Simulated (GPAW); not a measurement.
# Monolayer T-PtS2: surface electronic structure, part 2 of 3

Aim: the bands that angle-resolved photoemission would see on monolayer T-PtS2, and the vacuum level. Spin–orbit coupling is left out of the bands unless a step names it.

GPAW 26.7.0; DFT, PBEsol, PAW datasets of GPAW, plane waves, scalar-relativistic.

So far, gap on the k-mesh (eV): step 2 (relaxing the atoms) 2.03.

## Step 3: Bands by layer

The main run: bands along the zone's path, the DOS and the planar potential.

The input, run.py:

```python
import json
import numpy as np
from ase import Atoms
from ase.parallel import paropen
from gpaw import GPAW, PW, FermiDirac, Mixer, MixerDif, setup_paths

setup_paths.insert(0, '.')
atoms = Atoms(['S', 'Pt', 'S'],
              cell=[[3.5432, 0.0, 0.0], [-1.7716, 3.068501, 0.0], [0.0, 0.0, 17.287615]],
              scaled_positions=[[0.333332, 0.666664, 0.570183], [-0.0, -0.0, 0.5], [0.666668, 0.333336, 0.429817]],
              pbc=(True, True, True))
params = dict(mode=PW(420),
              xc='PBEsol',
              kpts={'size': (12, 12, 1), 'gamma': True},
              occupations=FermiDirac(0.02),
              nbands=-8,
              maxiter=200,
              txt='gs.txt',
              mixer=Mixer(0.05, 8, 80))
atoms.calc = calc = GPAW(**params)
atoms.get_potential_energy()
ef = calc.get_fermi_level()
nk, ns = len(calc.get_ibz_k_points()), calc.get_number_of_spins()
out = dict(free=atoms.get_potential_energy(force_consistent=True), ef=ef, nel=calc.get_number_of_electrons(), cell=atoms.cell[:], frac=atoms.get_scaled_positions(wrap=False),
           eig=[[calc.get_eigenvalues(k, s) for k in range(nk)] for s in range(ns)], forces=atoms.get_forces(apply_constraint=False))
out['v'] = calc.get_electrostatic_potential().mean(axis=(0, 1))
out['site_potential'] = calc.get_atomic_electrostatic_potentials()
dos = calc.dos(shift_fermi_level=False)
e = ef + np.arange(-30, 12, 0.05)
out['e'], out['dos'] = e - ef, dos.raw_dos(e, width=0.12)
kpts = [[0.333333, 0.333333, 0.0], [0.316667, 0.316667, 0.0], [0.3, 0.3, 0.0], [0.283333, 0.283333, 0.0], ..., [0.35, 0.3, 0.0]]  # list cut here
bands = calc.fixed_density(kpts=kpts, symmetry='off', txt='bands.txt', convergence={'bands': -2})
out['band_e'] = [[bands.get_eigenvalues(k, s) for k in range(len(kpts))] for s in range(ns)]
bands.write('bands.gpw', mode='all')
with paropen('out.json', 'w') as f:
    json.dump(out, f, default=lambda a: a.tolist())
```

Command:

```
$ gpaw-setup -f PBEsol S > setup.log
$ gpaw-setup -f PBEsol Pt > setup.log
$ OMP_NUM_THREADS=1 mpirun -n 4 gpaw python run.py > run.log
```

Numbers of over 12 decimals in the logs are rounded to 6 here.

The program printed:

```text
__  _  _
 | _ |_)|_||  |
 |__||  | ||/\| - 26.7.0

units:  Angstrom and eV
cores:  4
OpenMP: True

Versions:

Paths:

Git-hashes:

OMP_NUM_THREADS: 1

Environment variables:
  GPAW_CPUPY:          False
  GPAW_DEBUG:          False
  GPAW_MPI_BACKEND:    cgpaw
  GPAW_MPI_OPTIONS:    None
  GPAW_NO_C_EXTENSION: False
  GPAW_NO_GPU_MPI:     False
  GPAW_TRACE:          False
  GPAW_USE_GPUS:       False

Input parameters:
  mode=PW(ecut=420.0),
  kpts=MonkhorstPack(size=(12, 12, 1), gamma=True),
  maxiter=200,
  mixer=Pulay(name='pulay', nmaxold=8, beta=0.05, weight=80, sigma=0.015, g_ss=None),
  nbands=-8,
  occupations=Occupations(name='fermi-dirac', width=0.02, fixmagmom=False),
  xc=XC(name='PBEsol')

Diagonalizing LCAO Hamiltonian
Converting LCAO to pw mode

         S

       Pt
            S

Atoms  # Å, Bohr magnetons
|   | symbol |        x |        y |        z |    initial magnetic moments |
|---|--------|----------|----------|----------|-----------------------------|
| 0 |      S | 0.000000 | 2.045659 | 9.857104 | ( 0.0000,  0.0000,  0.0000) |
| 1 |     Pt | 0.000000 | 0.000000 | 8.643807 | ( 0.0000,  0.0000,  0.0000) |
| 2 |      S | 1.771600 | 1.022842 | 7.430511 | ( 0.0000,  0.0000,  0.0000) |

Unit cell  # Å
| periodic |         x |        y |         z |   lengths |     angles |
|----------|-----------|----------|-----------|-----------|------------|
|      yes |  3.543200 | 0.000000 |  0.000000 |  3.543200 |  90.000000 |
|      yes | -1.771600 | 3.068501 |  0.000000 |  3.543200 |  90.000000 |
|      yes |  0.000000 | 0.000000 | 17.287615 | 17.287615 | 120.000002 |

Number of symmetries: 4
Symmetry operations  # r_c * U_cc + t_c -> r_c
|   | kind |            matrix            |
|---|------|------------------------------|
| 0 |  E   |  1, 0, 0,  0, 1, 0,  0, 0, 1 |
| 1 |  C2  |  1, 0, 0, -1,-1, 0,  0, 0,-1 |
| 2 |  σ   | -1, 0, 0,  1, 1, 0,  0, 0, 1 |
| 3 |  i   | -1, 0, 0,  0,-1, 0,  0, 0,-1 |

BZ-sampling:
  Number of BZ points: 144
  Number of IBZ points: 43

  Monkhorst-Pack size: [12, 12, 1]
  Monkhorst-Pack shift: [0.041667, 0.041667, 0.0]

K-points  # in reciprocal-cell coordinates
|     |                                coordinates |     weight |
|-----|--------------------------------------------|------------|
|   0 | ( -0.00000000,  -0.00000000,   0.00000000) | 0.00694444 |
|   1 | ( -0.00000000,   0.08333333,   0.00000000) | 0.01388889 |
|   2 | ( -0.00000000,   0.16666667,   0.00000000) | 0.01388889 |
|   3 | ( -0.00000000,   0.25000000,   0.00000000) | 0.01388889 |
|   4 | ( -0.00000000,   0.33333333,   0.00000000) | 0.01388889 |
|   5 | ( -0.00000000,   0.41666667,   0.00000000) | 0.01388889 |
|   6 | ( -0.00000000,   0.50000000,   0.00000000) | 0.00694444 |
|   7 | (  0.08333333,  -0.00000000,   0.00000000) | 0.02777778 |
|   8 | (  0.08333333,   0.08333333,   0.00000000) | 0.02777778 |
|   9 | (  0.08333333,   0.16666667,   0.00000000) | 0.02777778 |
| ... |                                            |            |
|  42 | (  0.50000000,   0.50000000,   0.00000000) | 0.01388889 |

Plane wave coefficients: 3701
Cutoff: 420.0 eV

Spin-components: 1 (collinear spins)
Bands:           22
Projectors:      16
Spin-degeneracy: 2
Datatype:        complex128

  Storage: CPU
  Wave functions: 55_079_904 bytes (13_769_976 per core)
  Projectors: 57_583_536 bytes (14_395_884 per core)

Parallelization:
  kpt:    4
  domain: 1
  band:   1

Density:
  Valence electrons: 28.0
  Components: 1
  Grid points: [18 18 84]
  Charge: 0.0  # |e|

Potential:
  Grid points: [18 18 84]

species:
  S:
    name:    Sulfur
    Z:       16.0
    valence: 6
    core:    10
    charge:  0.0  # [|e|]
    compensation charges:
      type: gauss
      rc: 0.24  # [Å]
      lmax: 2
    cutoffs:
      filter: 1.77  # [Å]
      core: 1.66  # [Å]
    projectors
    | kind |    occ | energy [eV] | rcut [Å] |
    |------|--------|-------------|----------|
    |   3s |  2.000 |     -17.192 |    0.974 |
    |   3p |  4.000 |      -6.978 |    0.979 |
    |    s |        |      10.020 |    0.974 |
    |    p |        |      20.234 |    0.979 |
    |    d |        |       0.000 |    0.900 |

    Using partial waves for S as LCAO basis

  Pt:
    name:    Platinum
    Z:       78.0
    valence: 16
    core:    62
    charge:  0.0  # [|e|]
    compensation charges:
      type: gauss
      rc: 0.41  # [Å]
      lmax: 2
    cutoffs:
      filter: 2.26  # [Å]
      core: 2.26  # [Å]
    projectors
    | kind |    occ | energy [eV] | rcut [Å] |
    |------|--------|-------------|----------|
    |   6s |  1.000 |      -5.666 |    1.307 |
    |   5p |  6.000 |     -56.073 |    1.371 |
    |   6p |  0.000 |      -0.783 |    1.371 |
    |   5d |  9.000 |      -6.179 |    1.307 |
    |    s |        |      21.545 |    1.307 |
    |    d |        |      21.032 |    1.307 |

    Using partial waves for Pt as LCAO basis

Reference energy: -521915.989661  # eV

eigensolver:
  PPCG
  Converge bands: occupied
  niter=2

density mixing:
  Pulay-Mixer
  Linear mixing parameters: 0.05
  Old densities: 8
  Fourier metric: weight=80, sigma=0.015

occupation numbers:
  Fermi-Dirac:
    width: 0.0200  # eV

poisson solver:
  ecut: 3360.0  # eV

xc functional:
  name: PBEsol with 2 nearest neighbor stencil

Initialization done in: 1.444 s

convergence criteria:
- Maximum [total energy] change in last 3 cyles: 0.0005 eV / valence electron
- Maximum integral of absolute [dens]ity change: 0.0001 electrons / valence electron
- Maximum integral of absolute [eigenst]ate change: 4e-08 eV^2 / valence electron
maximum number of iterations: 200

SCF iterations
|iter     |     time |      energy | eigst |  dens |
|---------|----------|-------------|-------|-------|
|iter:   1|       0s |  -18.657352 | +0.32 |       |
|iter:   2|       0s |  -18.142254 | -1.23 | -1.06 |
|iter:   3|       1s |  -17.267488 | -0.97 | -1.13 |
|iter:   4|       1s |  -17.220598 | -2.34 | -1.46 |
|iter:   5|       2s |  -17.159024 | -2.52 | -1.52 |
|iter:   6|       3s |  -17.159275 | -2.47 | -1.97 |
|iter:   7|       3s |  -17.145249 | -2.92 | -2.05 |
|iter:   8|       4s |  -17.145365 | -4.25 | -2.87 |
|iter:   9|       4s |  -17.145409c| -4.53 | -3.01 |
|iter:  10|       5s |  -17.145418c| -5.32 | -3.55 |
|iter:  11|       6s |  -17.145445c| -5.24 | -3.60 |
|iter:  12|       6s |  -17.145445c| -6.05 | -4.04c|
|iter:  13|       7s |  -17.145444c| -6.73 | -4.37c|
|iter:  14|       7s |  -17.145447c| -6.28 | -4.35c|
|iter:  15|       8s |  -17.145447c| -7.13 | -5.25c|
|iter:  16|       8s |  -17.145447c| -7.50c| -5.32c|

Converged in 16 steps
SCF loop duration: 9.211 s (0.576 s/step)
Energy contributions relative to reference atoms: (reference = -521915.989661)

Energy contributions:
  Kinetic:          -1.517437
  Coulomb:          -1.562003
  Zero:             -0.430926
  External:          0.000000
  Xc:              -13.635081
  Entropy:          -0.000000
  Spinorbit:         0.000000
  ----------------------------
  Free energy:     -17.145447
  Extrapolated:    -17.145447

dipole moment: (-6.148451, -10.649429, 0.000006)  # |e|*Ang

Fermi level: -1.672
Eigenvalues  # (at kpt = [-0.000, -0.000, 0.000])
| band index |      eig [eV] | occ [0-2] |
|------------|---------------|-----------|
|          0 |       -55.560 |     2.000 |
|        ... |               |           |
|          6 |        -8.369 |     2.000 |
|          7 |        -7.946 |     2.000 |
|          8 |        -5.625 |     2.000 |
|          9 |        -5.624 |     2.000 |
|         10 |        -3.394 |     2.000 |
|         11 |        -3.314 |     2.000 |
|         12 |        -2.888 |     2.000 |
|         13 |        -2.888 |     2.000 |
|         14 |         0.679 |     0.000 |
|         15 |         0.679 |     0.000 |
|         16 |         2.883 |     0.000 |
|         17 |         3.105 |     0.000 |
|         18 |         3.705 |     0.000 |
|         19 |         3.973 |     0.000 |
|         20 |         5.266 |     0.000 |
|         21 |         5.764 |     0.000 |

Gap: 1.752 eV
Transition (v -> c):
  (s=0, k=16, n=13, [0.17, 0.17, 0.00]) -> (s=0, k=21, n=14, [0.25, -0.00, 0.00])
Direct/indirect transitions are different
Direct gap: 1.910 eV
Transition at: (s=0, k=21, n=13, [0.25, -0.00, 0.00])

Forces  # eV/Ang
|       x |        y |        z |
|---------|----------|----------|
| 0.00000 | -0.00002 |  0.00754 |  # S    0
| 0.00000 |  0.00000 |  0.00000 |  # Pt   1
| 0.00000 |  0.00002 | -0.00754 |  # S    2

Force computation time: 0.040  # s
```

Wall time 26 s (4 MPI ranks of AMD EPYC 9R45, shared host).

This step gave:

| Quantity | Value |
| --- | --- |
| Fermi energy | -1.672 eV |
| gap on the k-mesh | 1.752 eV |
| ionisation potential, upper face | 6.350 eV |
| upper vacuum level less the lowest empty level (Kohn–Sham affinity) | 4.598 eV |
| ionisation potential, lower face | 6.350 eV |

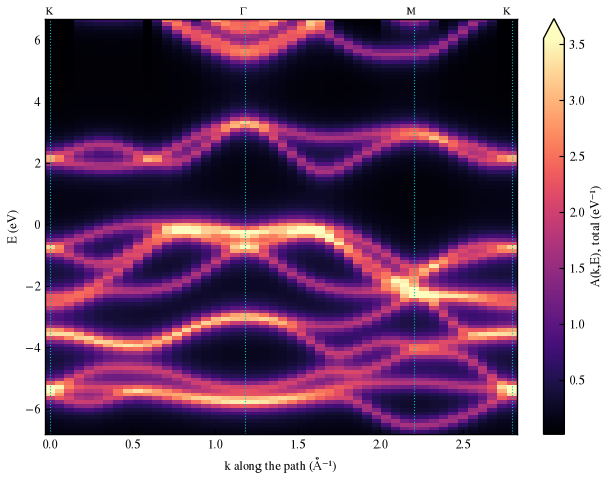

A(k,E), total over k along the path and E. Zero: valence-band maximum.

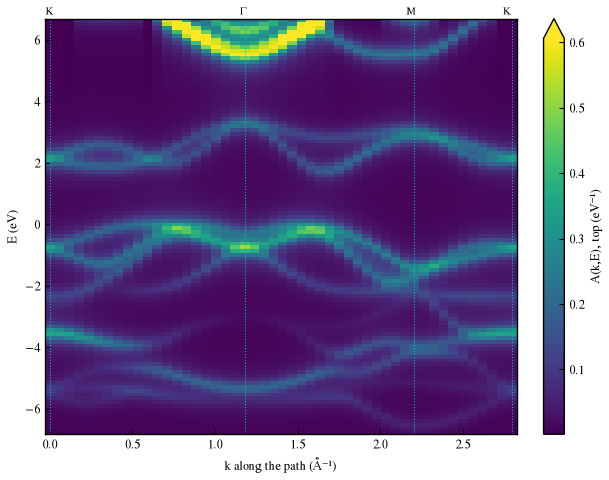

A(k,E), top over k along the path and E. Zero: valence-band maximum.

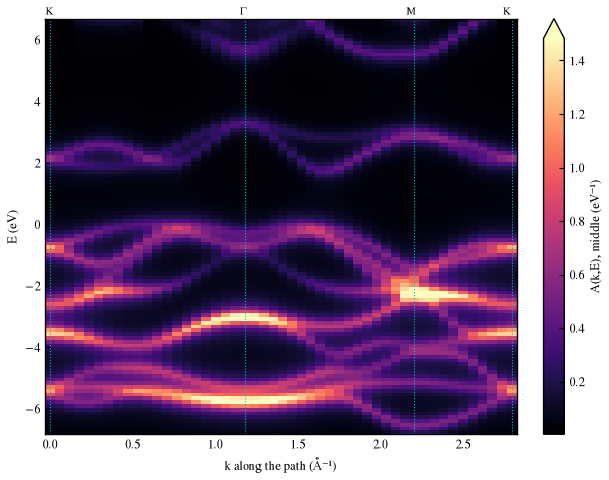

A(k,E), middle over k along the path and E. Zero: valence-band maximum.

Peaks of A(k,E) at the labelled points: for each region the eleven nearest the zero at most, each over 6 % of that point's highest, and the highest may be left out; weight and spread sum the levels within three half widths or 0.3 eV, so near peaks share levels. Peaks of the spectral function, the first 40 of 58 rows:

| point | weight on | E (eV) | A (1/eV) | weight near the peak | rms spread of levels (eV) |
| --- | --- | --- | --- | --- | --- |
| K | total | -5.39 | 4.221 | 3 | 0.082 |
| K | total | -3.53 | 3.366 | 2 | 0 |
| K | total | -2.57 | 2.365 | 2 | 0.143 |
| K | total | -2.37 | 2.333 | 2 | 0.143 |
| K | total | -0.77 | 3.268 | 2 | 0 |
| K | total | 2.15 | 3.211 | 2 | 0 |
| K | top | -5.39 | 0.118 | 0.082 | 0.082 |
| K | top | -3.53 | 0.363 | 0.224 | 0 |
| K | top | -2.33 | 0.126 | 0.075 | 0.097 |
| K | top | -0.77 | 0.356 | 0.22 | 0 |
| K | top | 2.15 | 0.362 | 0.226 | 0 |
| K | middle | -5.37 | 1.207 | 0.85 | 0.081 |
| K | middle | -3.53 | 1.386 | 0.833 | 0 |
| K | middle | -2.61 | 0.949 | 0.589 | 0.09 |
| K | middle | -0.77 | 1.247 | 0.768 | 0 |
| K | middle | 2.15 | 0.69 | 0.427 | 0 |
| Γ | total | -5.75 | 3.501 | 3 | 0.199 |
| Γ | total | -5.39 | 2.247 | 3 | 0.199 |
| Γ | total | -3.03 | 3.255 | 2 | 0 |
| Γ | total | -0.73 | 3.613 | 4 | 0.235 |
| Γ | total | -0.29 | 3.733 | 4 | 0.235 |
| Γ | total | 3.29 | 3.237 | 2 | 0 |
| Γ | total | 5.63 | 2.657 | 2 | 0.111 |
| Γ | total | 6.35 | 2.467 | 2 | 0.134 |
| Γ | top | -5.35 | 0.203 | 0.141 | 0.139 |
| Γ | top | -0.75 | 0.525 | 0.415 | 0.191 |
| Γ | top | 3.29 | 0.252 | 0.152 | 0 |
| Γ | top | 5.53 | 0.611 | 0.451 | 0.107 |
| Γ | top | 6.31 | 0.499 | 0.312 | 0.098 |
| Γ | middle | -5.77 | 1.682 | 1.356 | 0.189 |
| Γ | middle | -3.03 | 1.649 | 1.025 | 0 |
| Γ | middle | -0.73 | 0.644 | 0.573 | 0.216 |
| Γ | middle | -0.31 | 0.439 | 0.573 | 0.216 |
| Γ | middle | 3.29 | 0.382 | 0.235 | 0 |
| Γ | middle | 5.69 | 0.401 | 0.284 | 0.099 |
| Γ | middle | 6.55 | 0.149 | 0.099 | 0.126 |
| M | total | -6.55 | 1.661 | 1 | 0 |
| M | total | -5.15 | 1.761 | 1 | 0 |
| M | total | -4.05 | 2.549 | 2 | 0.114 |
| M | total | -2.21 | 4.522 | 4 | 0.217 |

From the valence-band maximum. Planar mean, electrostatic potential against z:

| z (Å) | planar mean, electrostatic potential (eV) |
| --- | --- |
| 0 | 6.35 |
| 1 | 6.35 |
| 2 | 6.35 |
| 3 | 6.35 |
| 4 | 6.35 |
| 5 | 6.33 |
| 6 | 5.85 |
| 7 | -3.78 |
| 8 | -8.36 |
| 9 | -11.7 |
| 10 | -12.2 |
| 11 | 5.13 |
| 12 | 6.29 |
| 13 | 6.35 |
| 14 | 6.35 |
| 15 | 6.35 |
| 16 | 6.35 |
| 17 | 6.35 |

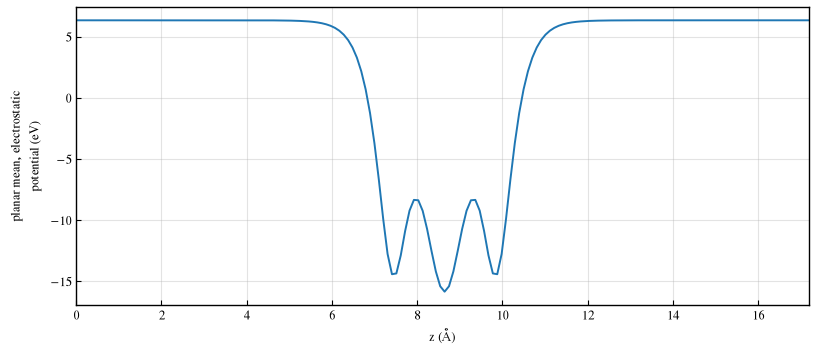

Planar mean, electrostatic potential, plotted against z.

The DOS has structure finer than the step of the table below, so its rows give means over 1 eV, whole bins alone (the curve runs from -15.4 to 7.38 eV). Peaks (eV: height): -12.1: 6.82, -5.6: 4.64, -5.3: 6.33, -3.8: 5.43, -2.2: 7.24, -0.1: 4.91, 2.7: 4.26.

DOS against E, zero at the valence-band maximum; means over each step:

| E (eV) | DOS (states/eV/cell) |
| --- | --- |
| -14 | 0.440 |
| -13 | 1.03 |
| -12 | 2.53 |
| -11 | 0 |
| -10 | 0 |
| -9 | 0 |
| -8 | 0 |
| -7 | 0.0651 |
| -6 | 2.13 |
| -5 | 3.35 |
| -4 | 3.03 |
| -3 | 1.50 |
| -2 | 3.03 |
| -1 | 2.71 |
| 0 | 2.19 |
| 1 | 6.4e-4 |
| 2 | 2.02 |
| 3 | 1.98 |
| 4 | 3.6e-4 |
| 5 | 0.0643 |
| 6 | 1.61 |

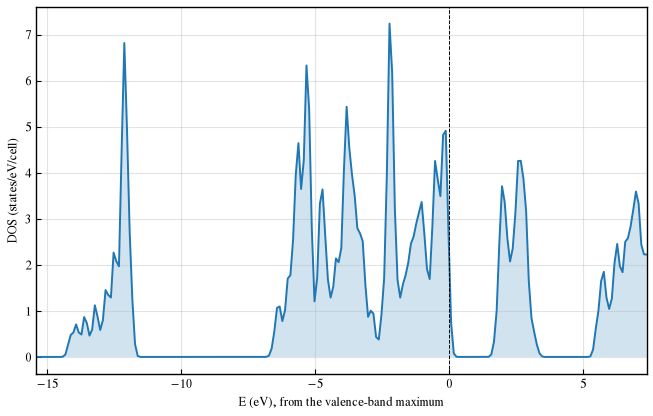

DOS against E.

Electrostatic potential energy averaged over the atom's compensation charge by atom:

| atom | electrostatic potential energy averaged over the atom's compensation charge (eV) |
| --- | --- |
| S1 | -190 |
| Pt2 | -95 |
| S3 | -190 |

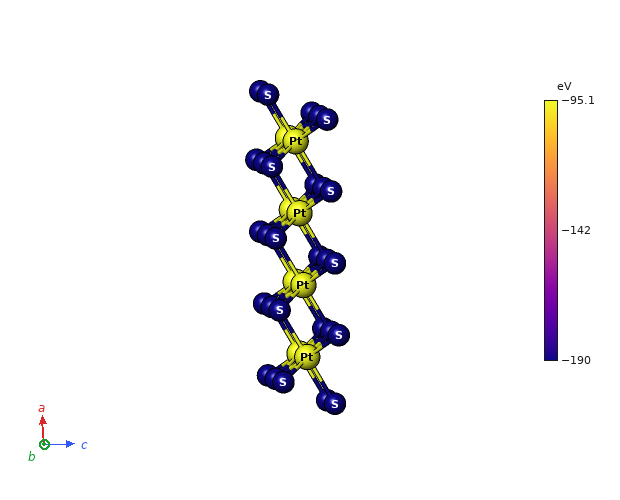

Atoms coloured by electrostatic potential energy averaged over the atom's compensation charge. 3×1×1 cells are drawn. Some periodic images of atoms are drawn too.

States with weight above 0.08 nearest the zero at K of the zone, within the window kept, -6.5 to 6.9 eV (levels that the program groups as degenerate share a row):

| E (eV) | weight, total | weight, top | weight, middle |
| --- | --- | --- | --- |
| -5.52 | 1.00 | 0.03 | 0.27 |
| -5.35 | 2.00 | 0.05 | 0.58 |
| -3.54 | 2.00 | 0.22 | 0.83 |
| -2.61 | 1.00 | 0.01 | 0.52 |
| -2.33 | 1.00 | 0.07 | 0.07 |
| -0.77 | 2.00 | 0.22 | 0.77 |
| 2.15 | 2.00 | 0.23 | 0.43 |

States with weight above 0.08 nearest the zero at Γ of the zone, within the window kept, -6.5 to 6.9 eV (levels that the program groups as degenerate share a row):

| E (eV) | weight, total | weight, top | weight, middle |
| --- | --- | --- | --- |
| -5.77 | 2.00 | 0.02 | 0.98 |
| -5.34 | 1.00 | 0.12 | 0.37 |
| -3.02 | 2.00 | 0.01 | 1.02 |
| -0.79 | 1.00 | 0.14 | 0.10 |
| -0.71 | 1.00 | 0.18 | 0.27 |
| -0.28 | 2.00 | 0.09 | 0.20 |
| 3.28 | 2.00 | 0.15 | 0.23 |
| 5.49 | 1.00 | 0.28 | 0.08 |
| 5.71 | 1.00 | 0.17 | 0.21 |
| 6.31 | 1.00 | 0.26 | 0.03 |

States with weight above 0.08 nearest the zero at M of the zone, within the window kept, -6.5 to 6.9 eV (levels that the program groups as degenerate share a row):

| E (eV) | weight, total | weight, top | weight, middle |
| --- | --- | --- | --- |
| -5.14 | 1.00 | 0.01 | 0.31 |
| -4.16 | 1.00 | 0.08 | 0.30 |
| -3.93 | 1.00 | 0.08 | 0.18 |
| -2.31 | 1.00 | 0.00 | 0.77 |
| -2.23 | 1.00 | 0.04 | 0.52 |
| -2.11 | 1.00 | 0.03 | 0.20 |
| -1.75 | 1.00 | 0.09 | 0.37 |
| -1.43 | 1.00 | 0.16 | 0.21 |
| 2.86 | 1.00 | 0.12 | 0.29 |
| 3.05 | 1.00 | 0.08 | 0.10 |

The largest force component on a free atom is 0.008 eV/Å, so the atoms are at rest for these settings too.

[end of part 2 of 3]

[Logs are printed without paths, hosts, clocks, repeated set-up lines and the standing remarks that a program may print on its own settings, such as how far it seeks lower states.]

[Hosts, paths, dates, database ids (printed as entryN), source tags and the programs' standing remarks are cut or masked in the printed files.]

[Maps of the electrostatic potential energy from the unnamed code leave out the sawtooth potential of an applied field or a dipole correction, so their vacuum need not be flat; work functions include it.]
